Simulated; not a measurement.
# C₈H₁₄FNOZr: a spread of methods and bases

Aim: run C₈H₁₄FNOZr under a spread of inputs, and see what each costs and gives.

Computed with an electronic-structure code, Gaussian basis. Level: the settings change from run to run.

1 further run of the same task is left out (for a known fault of the program).

**1. The relaxed structure**

The geometry comes from an earlier relaxation with PBE0-D4 in a triple-zeta def2 set; it is a stationary point, not always the lowest conformer. Zr takes a core potential in def2 sets; no spin-orbit term is included.

SMILES `C[O][Zr]1234([F])([N](C)C)[C@H]5[C@@H]1[C@@H]2[C@@H]3[C@H]54`, 26 atoms, charge 0, spin multiplicity 1.

Atoms are counted from 1 here; the program's logs count them from 0.

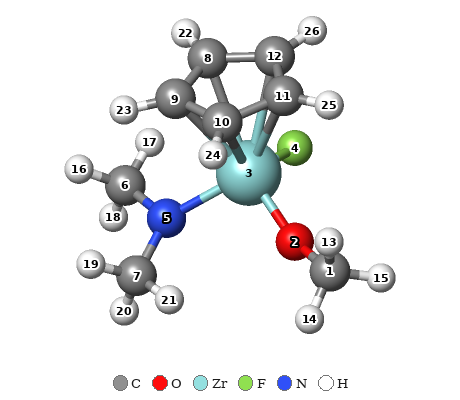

The structure; carbon grey, oxygen red, zirconium light teal, fluorine green, nitrogen blue, hydrogen white; atoms are numbered from 1 in the order of the file.

As a file:

```xyz
26
C8H14FNOZr
C     2.9962    1.0943   -0.8838
O     1.8081    1.0268   -0.1712
Zr    0.3209    0.1936    0.7199
F     0.3691    0.5922    2.6194
N    -1.2804    1.2420    0.0184
C    -2.5608    1.0812    0.6579
C    -1.3677    1.9632   -1.2234
C    -0.6861   -2.0965    1.0926
C    -0.7222   -1.8675   -0.3006
C     0.6079   -1.8436   -0.7683
C     1.4643   -2.0774    0.3326
C     0.6659   -2.2323    1.4794
H     3.2571    0.1195   -1.3155
H     2.9091    1.8171   -1.7028
H     3.8189    1.4136   -0.2348
H    -3.2747    0.5237    0.0300
H    -2.4633    0.5438    1.6075
H    -3.0172    2.0541    0.8904
H    -2.0110    1.4500   -1.9563
H    -1.7887    2.9680   -1.0721
H    -0.3778    2.0834   -1.6693
H    -1.5416   -2.1591    1.7501
H    -1.6097   -1.7227   -0.8986
H     0.9188   -1.6736   -1.7894
H     2.5440   -2.1071    0.3003
H     1.0208   -2.3867    2.4877
```

**2. r2SCAN0/def2-mTZVPP**

Options: unrestricted orbitals, atoms shaken by 0.08 Å, density fitting with def2-universal-jkfit, the search for lower states set to off.

in.yaml

```yaml
crystal:
  periodic: [false, false, false]
  atoms:
    - {symbol: C, position_ang: [2.963028, 1.019380, -0.860290]}
    - {symbol: O, position_ang: [1.732701, 0.944617, -0.236335]}
    - {symbol: Zr, position_ang: [0.365811, 0.072973, 0.761194]}
    - {symbol: F, position_ang: [0.390254, 0.476813, 2.655279]}
    - {symbol: N, position_ang: [-1.234253, 1.254255, -0.019634]}
    - {symbol: C, position_ang: [-2.632557, 1.060991, 0.754021]}
    - {symbol: C, position_ang: [-1.309297, 1.917139, -1.237615]}
    - {symbol: C, position_ang: [-0.666376, -2.114829, 1.039471]}
    - {symbol: C, position_ang: [-0.746827, -1.637183, -0.335324]}
    - {symbol: C, position_ang: [0.716800, -1.692487, -0.799562]}
    - {symbol: C, position_ang: [1.552720, -2.210109, 0.297509]}
    - {symbol: C, position_ang: [0.666198, -2.218350, 1.357274]}
    - {symbol: H, position_ang: [3.291707, 0.191614, -1.200402]}
    - {symbol: H, position_ang: [2.920117, 1.791736, -1.809285]}
    - {symbol: H, position_ang: [3.937952, 1.616056, -0.127292]}
    - {symbol: H, position_ang: [-3.179441, 0.524510, 0.009464]}
    - {symbol: H, position_ang: [-2.484576, 0.498753, 1.595917]}
    - {symbol: H, position_ang: [-3.063044, 2.156571, 0.862148]}
    - {symbol: H, position_ang: [-1.953547, 1.445762, -1.920350]}
    - {symbol: H, position_ang: [-1.874521, 2.833960, -1.061843]}
    - {symbol: H, position_ang: [-0.328200, 1.954301, -1.798120]}
    - {symbol: H, position_ang: [-1.643861, -2.243647, 1.694654]}
    - {symbol: H, position_ang: [-1.589890, -1.646941, -0.751022]}
    - {symbol: H, position_ang: [0.970578, -1.626309, -1.959669]}
    - {symbol: H, position_ang: [2.494600, -2.100989, 0.290390]}
    - {symbol: H, position_ang: [1.012695, -2.278577, 2.547822]}
basis:
  gaussian: {orbitals: def2-mTZVPP, fitting: {mean_field: def2-universal-jkfit}}
magnetization: {spin_polarized: true, initial_magnetization: 0}
hamiltonian: {xc: {name: r2SCAN0}}
scf: {lower_state_search: off}
output: {forces: true}
```

Command:

```console
dft run in.yaml --threads 11 --pin off --events-out ev --progress --plain --max-ram 174080MiB --backend cuda --devices 0, --max-vram 75GiB
```

Standard output (excerpt; [...] marks lines left out):

```text
Functional definition: r2SCAN0
  name "r2SCAN0"
  cite "Bursch, Neugebauer, Ehlert & Grimme, J. Chem. Phys. 156, 134105 (2022) doi:10.1063/5.0086040"
  cite "Furness, Kaplan, Ning, Perdew & Sun, J. Phys. Chem. Lett. 11, 8208 (2020) doi:10.1021/acs.jpclett.0c02405"
  cite "Furness, Kaplan, Ning, Perdew & Sun, J. Phys. Chem. Lett. 11, 9248 (2020) doi:10.1021/acs.jpclett.0c03077"
  parent r2scan
[...]
1338 factors; integrals over basis functions are off by at most 1.6e0 eV
[...]
mean field -16053.33202287 eV, -589.9490705012 hartree, gradient 2.2e-6 eV, S^2 0.000000; 0 other end points of the search recorded, 0 dependent functions left out
[...]
reference -16053.33204383 eV, -589.9490712715 hartree; 49, 49 occupied and 278, 278 virtual orbitals, 1338 factors
Total energy: -16053.33204383 eV, -589.9490712715 hartree
Atom 0 at     2.963028     1.019380    -0.860290 Å, force    -0.037378    10.051842     1.818858 eV/Å
Atom 1 at     1.732701     0.944617    -0.236335 Å, force     2.009887     0.577458    -0.413864 eV/Å
Atom 2 at     0.365811     0.072973     0.761194 Å, force    -1.538346     3.483984    -0.434435 eV/Å
Atom 3 at     0.390254     0.476813     2.655279 Å, force     0.019549    -0.022445     0.624619 eV/Å
Atom 4 at    -1.234253     1.254255    -0.019634 Å, force     0.009532    -2.217143     4.186394 eV/Å
Atom 5 at    -2.632557     1.060991     0.754021 Å, force     2.208345     4.278337    -4.765366 eV/Å
[...]
Atom 11 at     0.666198    -2.218350     1.357274 Å, force     1.906324    -2.334317     6.644393 eV/Å
Atom 12 at     3.291707     0.191614    -1.200402 Å, force     2.340128    -6.155411    -2.104152 eV/Å
Atom 13 at     2.920117     1.791736    -1.809285 Å, force    -0.063148    -1.862059     2.295461 eV/Å
Atom 14 at     3.937952     1.616056    -0.127292 Å, force    -3.153423    -2.063975    -1.953400 eV/Å
Atom 15 at    -3.179441     0.524510     0.009464 Å, force    -1.065805    -0.381525    -0.114085 eV/Å
Atom 16 at    -2.484576     0.498753     1.595917 Å, force     0.272338    -0.941939     2.352550 eV/Å
Atom 17 at    -3.063044     2.156571     0.862148 Å, force     0.694644    -2.476478     0.302830 eV/Å
Atom 18 at    -1.953547     1.445762    -1.920350 Å, force    -1.139047    -1.262639    -1.309744 eV/Å
Atom 19 at    -1.874521     2.833960    -1.061843 Å, force     0.792183     0.946026    -0.371197 eV/Å
Atom 20 at    -0.328200     1.954301    -1.798120 Å, force    -0.955472     0.632644     1.095817 eV/Å
Atom 21 at    -1.643861    -2.243647     1.694654 Å, force     2.702498     0.453438    -1.217824 eV/Å
Atom 22 at    -1.589890    -1.646941    -0.751022 Å, force    -6.344157     0.564200    -4.230165 eV/Å
Atom 23 at     0.970578    -1.626309    -1.959669 Å, force    -0.344691     0.176897     3.058441 eV/Å
Atom 24 at     2.494600    -2.100989     0.290390 Å, force     7.014675     0.281266     0.201592 eV/Å
Atom 25 at     1.012695    -2.278577     2.547822 Å, force    -0.883248    -0.189381    -3.561726 eV/Å
Dipole moment:    -0.063161    -0.406683    -0.435862 e Å
Checks for a lower state left out: stability, starts, cluster_reference, orbital_swaps, neighbouring_geometries, increment
```

Wall time 7 s (1 × H100 with 11 threads of AMD EPYC 7R13, shared host); peak host memory 1.7 GiB.

Largest force 11.051 eV/Å, dipole 2.88 D, ⟨S²⟩ 0.000.

**3. SVWN5/def2-mTZVP**

This run has charge -1, multiplicity 2, restricted open-shell orbitals, atoms shaken by 0.15 Å, high accuracy.

in.yaml

```yaml
crystal:
  periodic: [false, false, false]
  atoms:
    - {symbol: C, position_ang: [3.101095, 1.236626, -1.062826]}
    - {symbol: O, position_ang: [1.913454, 1.083117, -0.098489]}
    - {symbol: Zr, position_ang: [0.308885, 0.026820, 0.479347]}
    - {symbol: F, position_ang: [0.229474, 0.559159, 2.654772]}
    - {symbol: N, position_ang: [-1.265387, 1.348547, -0.089906]}
    - {symbol: C, position_ang: [-2.726761, 1.104928, 0.694152]}
    - {symbol: C, position_ang: [-1.157582, 1.825598, -1.147692]}
    - {symbol: C, position_ang: [-0.806627, -2.226414, 0.796446]}
    - {symbol: C, position_ang: [-0.648137, -1.815938, -0.477817]}
    - {symbol: C, position_ang: [0.505509, -1.985214, -0.590562]}
    - {symbol: C, position_ang: [1.712495, -2.052917, 0.578446]}
    - {symbol: C, position_ang: [0.734812, -1.924185, 1.284721]}
    - {symbol: H, position_ang: [2.969400, 0.127620, -1.152766]}
    - {symbol: H, position_ang: [3.047809, 1.893169, -1.599802]}
    - {symbol: H, position_ang: [3.900000, 1.442955, -0.294274]}
    - {symbol: H, position_ang: [-3.197995, 0.620088, 0.019329]}
    - {symbol: H, position_ang: [-2.282767, 0.366538, 1.518771]}
    - {symbol: H, position_ang: [-2.959561, 1.739649, 1.031059]}
    - {symbol: H, position_ang: [-2.023149, 1.162461, -1.894016]}
    - {symbol: H, position_ang: [-1.962915, 2.945062, -1.044495]}
    - {symbol: H, position_ang: [-0.209226, 2.379461, -1.542168]}
    - {symbol: H, position_ang: [-1.807180, -1.998142, 1.794815]}
    - {symbol: H, position_ang: [-1.835379, -1.761940, -0.806538]}
    - {symbol: H, position_ang: [0.938689, -1.644219, -1.729053]}
    - {symbol: H, position_ang: [2.970420, -2.277390, 0.377136]}
    - {symbol: H, position_ang: [1.017017, -2.415451, 2.610794]}
basis:
  gaussian: {orbitals: def2-mTZVP}
total_charge: -1
magnetization: {spin_polarized: false, initial_magnetization: 1}
hamiltonian: {xc: {name: SVWN5}}
accuracy: high
output: {forces: true}
```

Launched as before.

Standard output (excerpt; [...] marks lines left out):

```text
Functional definition: SVWN5
  name "SVWN5"
  cite "Dirac, Proc. Camb. Phil. Soc. 26, 376 (1930) doi:10.1017/S0305004100016108"
  cite "Slater, Phys. Rev. 81, 385 (1951) doi:10.1103/PhysRev.81.385"
  cite "Vosko, Wilk & Nusair, Can. J. Phys. 58, 1200 (1980) doi:10.1139/p80-159"
[...]
6297 factors; integrals over basis functions are off by at most 6.4e-8 eV
[...]
mean field -15919.59295618 eV, -585.0342504521 hartree, gradient 6.4e-8 eV, S^2 0.750000; 11 other end points of the search recorded, 0 dependent functions left out
[...]
reference -15919.59296402 eV, -585.0342507402 hartree; 50, 49 occupied and 239, 240 virtual orbitals, 6297 factors
Total energy: -15919.59296402 eV, -585.0342507402 hartree
Atom 0 at     3.101095     1.236626    -1.062826 Å, force    -0.500630   -14.737678    15.440987 eV/Å
[...]
Atom 16 at    -2.282767     0.366538     1.518771 Å, force    -1.319912     1.164177    -1.288423 eV/Å
Atom 17 at    -2.959561     1.739649     1.031059 Å, force   -10.392334    28.258217    14.189439 eV/Å
Atom 18 at    -2.023149     1.162461    -1.894016 Å, force     2.037002     1.478146    -0.482185 eV/Å
Atom 19 at    -1.962915     2.945062    -1.044495 Å, force     1.215263    -0.922764    -1.165061 eV/Å
Atom 20 at    -0.209226     2.379461    -1.542168 Å, force    -0.900978    -1.557446     0.201183 eV/Å
Atom 21 at    -1.807180    -1.998142     1.794815 Å, force     2.621378    -0.527654    -3.151527 eV/Å
Atom 22 at    -1.835379    -1.761940    -0.806538 Å, force     3.000918    -0.028118    -1.065295 eV/Å
Atom 23 at     0.938689    -1.644219    -1.729053 Å, force    -0.317644    -0.794247     1.958474 eV/Å
Atom 24 at     2.970420    -2.277390     0.377136 Å, force    -3.728122     0.209310     0.768329 eV/Å
Atom 25 at     1.017017    -2.415451     2.610794 Å, force    -1.223346     1.822893    -2.665578 eV/Å
Dipole moment:     0.157344    -0.051384    -0.692513 e Å
```

It took 12 s on 1 × H100 with 11 threads of AMD EPYC 7R13, shared host; peak host memory 1.7 GiB.

Largest force 33.720 eV/Å.

**4. PBEsol/cc-pVTZ-DK**

Options: finite nuclei, D4 dispersion.

in.yaml

```yaml
crystal:
  periodic: [false, false, false]
  atoms:
    - {symbol: C, position_ang: [2.996210, 1.094317, -0.883771]}
    - {symbol: O, position_ang: [1.808072, 1.026804, -0.171200]}
    - {symbol: Zr, position_ang: [0.320920, 0.193568, 0.719864]}
    - {symbol: F, position_ang: [0.369083, 0.592216, 2.619353]}
    - {symbol: N, position_ang: [-1.280360, 1.241963, 0.018427]}
    - {symbol: C, position_ang: [-2.560807, 1.081191, 0.657858]}
    - {symbol: C, position_ang: [-1.367652, 1.963175, -1.223440]}
    - {symbol: C, position_ang: [-0.686131, -2.096516, 1.092576]}
    - {symbol: C, position_ang: [-0.722217, -1.867467, -0.300623]}
    - {symbol: C, position_ang: [0.607937, -1.843585, -0.768307]}
    - {symbol: C, position_ang: [1.464260, -2.077363, 0.332562]}
    - {symbol: C, position_ang: [0.665866, -2.232285, 1.479433]}
    - {symbol: H, position_ang: [3.257115, 0.119527, -1.315455]}
    - {symbol: H, position_ang: [2.909114, 1.817052, -1.702767]}
    - {symbol: H, position_ang: [3.818909, 1.413644, -0.234832]}
    - {symbol: H, position_ang: [-3.274672, 0.523687, 0.029978]}
    - {symbol: H, position_ang: [-2.463298, 0.543809, 1.607537]}
    - {symbol: H, position_ang: [-3.017170, 2.054059, 0.890372]}
    - {symbol: H, position_ang: [-2.010967, 1.450024, -1.956320]}
    - {symbol: H, position_ang: [-1.788676, 2.967987, -1.072105]}
    - {symbol: H, position_ang: [-0.377770, 2.083384, -1.669304]}
    - {symbol: H, position_ang: [-1.541631, -2.159063, 1.750143]}
    - {symbol: H, position_ang: [-1.609730, -1.722737, -0.898592]}
    - {symbol: H, position_ang: [0.918824, -1.673563, -1.789354]}
    - {symbol: H, position_ang: [2.543997, -2.107086, 0.300316]}
    - {symbol: H, position_ang: [1.020784, -2.386734, 2.487652]}
basis:
  gaussian: {orbitals: cc-pVTZ-DK, nuclear_model: gaussian}
hamiltonian: {xc: {name: PBEsol}, dispersion: d4}
output: {forces: true}
```

Same command.

Standard output (excerpt; [...] marks lines left out):

```text
Functional definition: PBEsol
  name "PBEsol"
  cite "Perdew et al., Phys. Rev. Lett. 100, 136406 (2008) doi:10.1103/PhysRevLett.100.136406"
  cite "Perdew, Burke & Ernzerhof, Phys. Rev. Lett. 77, 3865 (1996) doi:10.1103/PhysRevLett.77.3865"
  parent pbesol
[...]
3191 factors; their error is unknown
[...]
mean field -112569.61682432 eV, -4136.8571158670 hartree, gradient 2.8e-5 eV, S^2 0.000000; 0 other end points of the search recorded, 0 dependent functions left out
[...]
reference -112569.61691134 eV, -4136.8571190648 hartree; 63, 63 occupied and 540, 540 virtual orbitals, 3191 factors
Total energy: -112569.89839448 eV, -4136.8674633793 hartree
Relativity: scalar
Atom 0 at     2.996210     1.094317    -0.883771 Å, force    -0.083980    -0.012068     0.059304 eV/Å
Atom 1 at     1.808072     1.026804    -0.171200 Å, force    -0.258356    -0.012845     0.128912 eV/Å
[...]
Atom 16 at    -2.463298     0.543809     1.607537 Å, force     0.041009    -0.160349     0.275621 eV/Å
Atom 17 at    -3.017170     2.054059     0.890372 Å, force    -0.133889     0.294466     0.061643 eV/Å
Atom 18 at    -2.010967     1.450024    -1.956320 Å, force    -0.196662    -0.145785    -0.212791 eV/Å
Atom 19 at    -1.788676     2.967987    -1.072105 Å, force    -0.134181     0.294834     0.047010 eV/Å
Atom 20 at    -0.377770     2.083384    -1.669304 Å, force     0.300652     0.033089    -0.123940 eV/Å
Atom 21 at    -1.541631    -2.159063     1.750143 Å, force    -0.271566    -0.019268     0.209577 eV/Å
Atom 22 at    -1.609730    -1.722737    -0.898592 Å, force    -0.288821     0.044738    -0.195044 eV/Å
Atom 23 at     0.918824    -1.673563    -1.789354 Å, force     0.100522     0.053908    -0.326740 eV/Å
Atom 24 at     2.543997    -2.107086     0.300316 Å, force     0.346852    -0.011490    -0.011251 eV/Å
Atom 25 at     1.020784    -2.386734     2.487652 Å, force     0.112081    -0.047031     0.320799 eV/Å
Dipole moment:     0.022899    -0.101863    -0.500859 e Å
```

Wall time 7.5 s (1 × H100 with 11 threads of AMD EPYC 7R13, shared host); peak host memory 1.7 GiB.

Largest force 0.351 eV/Å, dipole 2.46 D.

**5. r2SCANh/def2-mTZVPP**

This run has atoms shaken by 0.15 Å, density fitting with def2-universal-jkfit.

in.yaml

```yaml
crystal:
  periodic: [false, false, false]
  atoms:
    - {symbol: C, position_ang: [3.077536, 1.248157, -0.810910]}
    - {symbol: O, position_ang: [1.668064, 1.014442, -0.148459]}
    - {symbol: Zr, position_ang: [0.204702, -0.042235, 0.770426]}
    - {symbol: F, position_ang: [0.399577, 0.776691, 2.746146]}
    - {symbol: N, position_ang: [-1.206372, 1.260230, 0.009775]}
    - {symbol: C, position_ang: [-2.444303, 0.960390, 0.510223]}
    - {symbol: C, position_ang: [-1.432381, 1.922417, -0.962070]}
    - {symbol: C, position_ang: [-1.030442, -1.932259, 1.022603]}
    - {symbol: C, position_ang: [-0.729123, -1.885737, -0.409269]}
    - {symbol: C, position_ang: [0.912387, -1.637594, -1.110943]}
    - {symbol: C, position_ang: [1.477752, -1.997614, 0.448506]}
    - {symbol: C, position_ang: [0.477757, -2.304710, 1.531943]}
    - {symbol: H, position_ang: [3.023717, 0.204475, -1.249536]}
    - {symbol: H, position_ang: [2.933599, 1.932748, -1.829196]}
    - {symbol: H, position_ang: [3.830352, 1.191758, -0.197324]}
    - {symbol: H, position_ang: [-3.095009, 0.743377, 0.123501]}
    - {symbol: H, position_ang: [-2.300424, 0.680901, 1.851490]}
    - {symbol: H, position_ang: [-2.931067, 1.975269, 0.927416]}
    - {symbol: H, position_ang: [-2.347421, 1.078590, -1.672358]}
    - {symbol: H, position_ang: [-1.815505, 2.945447, -1.105432]}
    - {symbol: H, position_ang: [-0.366006, 2.071552, -1.583506]}
    - {symbol: H, position_ang: [-1.462749, -1.937394, 1.878226]}
    - {symbol: H, position_ang: [-1.527212, -1.592682, -0.708923]}
    - {symbol: H, position_ang: [1.077043, -1.630577, -1.825227]}
    - {symbol: H, position_ang: [2.522178, -1.910782, 0.470625]}
    - {symbol: H, position_ang: [1.177844, -2.464187, 2.703262]}
basis:
  gaussian: {orbitals: def2-mTZVPP, fitting: {mean_field: def2-universal-jkfit}}
hamiltonian: {xc: {name: r2SCANh}}
output: {forces: true}
```

The command is unchanged.

Standard output (excerpt; [...] marks lines left out):

```text
Functional definition: r2SCANh
  name "r2SCANh"
  cite "Bursch, Neugebauer, Ehlert & Grimme, J. Chem. Phys. 156, 134105 (2022) doi:10.1063/5.0086040"
  cite "Furness, Kaplan, Ning, Perdew & Sun, J. Phys. Chem. Lett. 11, 8208 (2020) doi:10.1021/acs.jpclett.0c02405"
  cite "Furness, Kaplan, Ning, Perdew & Sun, J. Phys. Chem. Lett. 11, 9248 (2020) doi:10.1021/acs.jpclett.0c03077"
  parent r2scan
[...]
1338 factors; integrals over basis functions are off by at most 1.6e0 eV
[...]
mean field -16036.49974081 eV, -589.3304955449 hartree, gradient 1.9e-5 eV, S^2 0.000000; 0 other end points of the search recorded, 0 dependent functions left out
[...]
reference -16036.49976894 eV, -589.3304965788 hartree; 49, 49 occupied and 278, 278 virtual orbitals, 1338 factors
Total energy: -16036.49976894 eV, -589.3304965788 hartree
[...]
Atom 16 at    -2.300424     0.680901     1.851490 Å, force    -0.642130    -0.383826    -3.926200 eV/Å
Atom 17 at    -2.931067     1.975269     0.927416 Å, force     0.899545    -1.123905    -0.772026 eV/Å
Atom 18 at    -2.347421     1.078590    -1.672358 Å, force     1.896826     2.599856     0.212549 eV/Å
Atom 19 at    -1.815505     2.945447    -1.105432 Å, force    -0.747510    -0.164076     1.239435 eV/Å
Atom 20 at    -0.366006     2.071552    -1.583506 Å, force    -2.544504    -0.528774     0.640117 eV/Å
Atom 21 at    -1.462749    -1.937394     1.878226 Å, force    -5.002646     0.055654     4.554126 eV/Å
Atom 22 at    -1.527212    -1.592682    -0.708923 Å, force    -9.544143     3.429178    -6.219493 eV/Å
Atom 23 at     1.077043    -1.630577    -1.825227 Å, force     8.898943     0.643739   -37.687597 eV/Å
Atom 24 at     2.522178    -1.910782     0.470625 Å, force     1.352764    -0.311226     0.906498 eV/Å
Atom 25 at     1.177844    -2.464187     2.703262 Å, force    -3.021444     0.710494    -3.640314 eV/Å
Dipole moment:     0.188904    -0.577032    -0.423214 e Å
```

It took 6.5 s on 1 × H100 with 11 threads of AMD EPYC 7R13, shared host; peak host memory 1.7 GiB.

Largest force 50.295 eV/Å, dipole 3.55 D.

(Part 1 of 2 ends here.)
